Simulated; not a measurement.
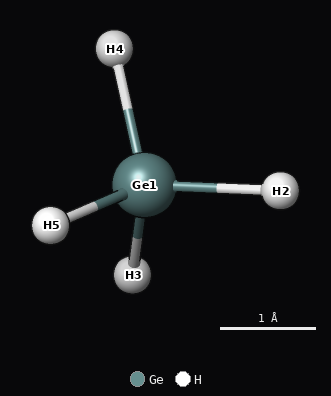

*The structure as given in the input (ball-and-stick view, seen at a tilt; atoms are numbered from 1 in the order of the input). Sticks mark near contacts.*

Bond lengths as drawn: Ge–H 1.53 Å.

**Single-point calculation, with input and output: GeH4**

System: GeH4.
Method: RHF-CCSD(T), frozen core/def2-TZVPPD.

The geometry comes from this level: PBE0-D4/def2-TZVP.

Input
```yaml
crystal:
  periodic: [false, false, false]
  atoms:
    - {symbol: Ge, position_ang: [0.015269, -0.168696, 1.448415]}
    - {symbol: H, position_ang: [-0.150217, -0.925031, 2.773117]}
    - {symbol: H, position_ang: [1.474523, 0.279777, 1.294810]}
    - {symbol: H, position_ang: [-0.900767, 1.062159, 1.444801]}
    - {symbol: H, position_ang: [-0.362113, -1.090648, 0.281371]}
basis:
  gaussian: {orbitals: "def2-TZVPPD.json"}
correlation: {method: ccsd_t}
```

Hardware: 4 threads of Arm Neoverse V2, 23 GiB of memory available, shared host.

Launch command:
```bash
dft run in.yaml --threads 4 --pin off --events-out ev --progress --plain --max-ram 9574MiB
```

The program's output
```
Functional definition: HF
  name "HF"
  cite "Fock, Z. Phys. 61, 126 (1930) doi:10.1007/BF01340294"
  parent pbe
  exchange = exact_x
  correlation = 0
694 factors; integrals over basis functions are off by at most 5.4e-4 eV
mean field evaluation 1: about -56535.9629 eV, gradient 1.0e1 eV
mean field evaluation 2: about -56535.9888 eV, gradient 1.0e1 eV
mean field evaluation 4: about -56536.5316 eV, gradient 2.2e0 eV
mean field evaluation 8: about -56536.5390 eV, gradient 1.1e-4 eV
mean field evaluation 16: about -56536.5384 eV, gradient 4.3e-1 eV
mean field -56536.53900365 eV, -2077.6794865417 hartree, gradient 2.9e-6 eV, S^2 0.000000; 0 other end points of the search recorded, 0 dependent functions left out
9 core orbitals not correlated: weight in the atoms' cores, before any rotation towards them, 1.000 or more for the frozen orbitals, at most 0.000 for the correlated occupied ones
reference -56536.53900365 eV, -2077.6794865417 hartree; 9, 9 occupied and 104, 104 virtual orbitals, 694 factors
second order -7.64826373 eV of doubles, -0.00000000 eV of singles
cycle   1  -7.82833978 eV  change   -1.8e-1 eV  update   7.3e-2
cycle   2  -8.16494758 eV  change   -3.4e-1 eV  update   2.2e-2
cycle   3  -8.19316844 eV  change   -2.8e-2 eV  update   9.5e-3
cycle   4  -8.19005887 eV  change    3.1e-3 eV  update   2.3e-3
cycle   5  -8.18999336 eV  change    6.6e-5 eV  update   5.7e-4
cycle   6  -8.18976298 eV  change    2.3e-4 eV  update   1.6e-4
cycle   7  -8.18975258 eV  change    1.0e-5 eV  update   3.6e-5
cycle   8  -8.18976122 eV  change   -8.6e-6 eV  update   9.2e-6
```

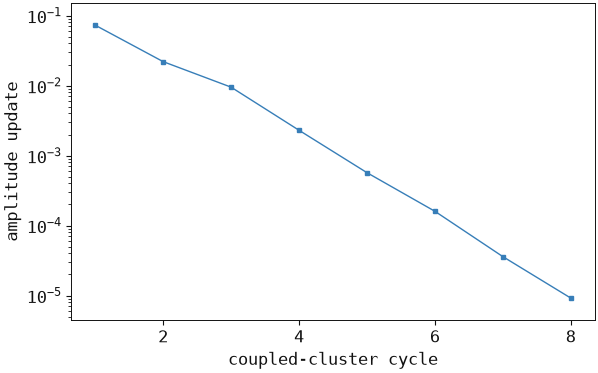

*Convergence of the coupled-cluster equations: amplitude update against the coupled-cluster cycle.*

The residual falls at every step.

```
perturbative correction -0.23372308 eV, -0.0085891646 hartree
Total energy: -56544.96248795 eV, -2077.9890438798 hartree
```

Results in brief

```tsv
quantity	value
outcome	converged
total energy	−56544.9625 eV
mean-field energy	−56536.5390 eV
CCSD correlation	−8.1898 eV
(T) correction	−0.2337 eV
T1 diagnostic	0.012
SCF solution under orbital rotations	stable
wall time	2.6 s (CPU time 9.7 s)
peak memory	0.52 GiB
```
